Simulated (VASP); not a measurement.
# Band structure of CdS

Greenockite (CdS) (space group P6₃mc, No. 186), with a = 4.160 Å and c = 6.772 Å. The plot shows bands computed with r²SCAN in VASP (5 × 5 × 3 k-points). Zero is the top of the valence band.

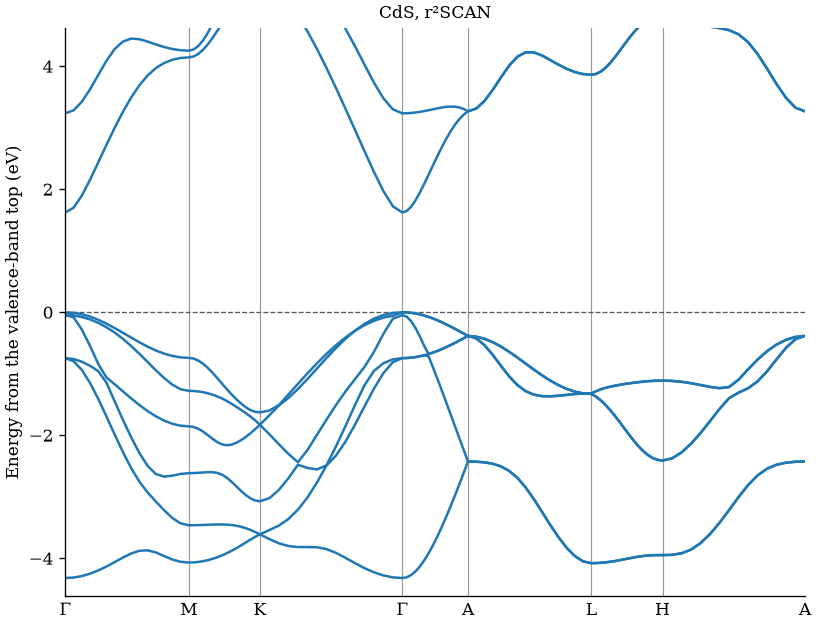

**Where on the path does the valence band peak?** At Γ.

**Where does the lowest empty state lie?** At Γ.

**Is the gap on this path direct, and how large is it?** Direct, 1.62 eV.

The run leaves out spin–orbit coupling, which splits some of these bands by up to a few tenths of an eV.

Measured cost: 1.7 min on 4 MPI ranks of Intel Xeon 6975P-C (Granite Rapids), shared host (VASP, SCF and bands, r2SCAN, CdS, 4 atoms, k-mesh 5×5×3, cutoff 400 eV).
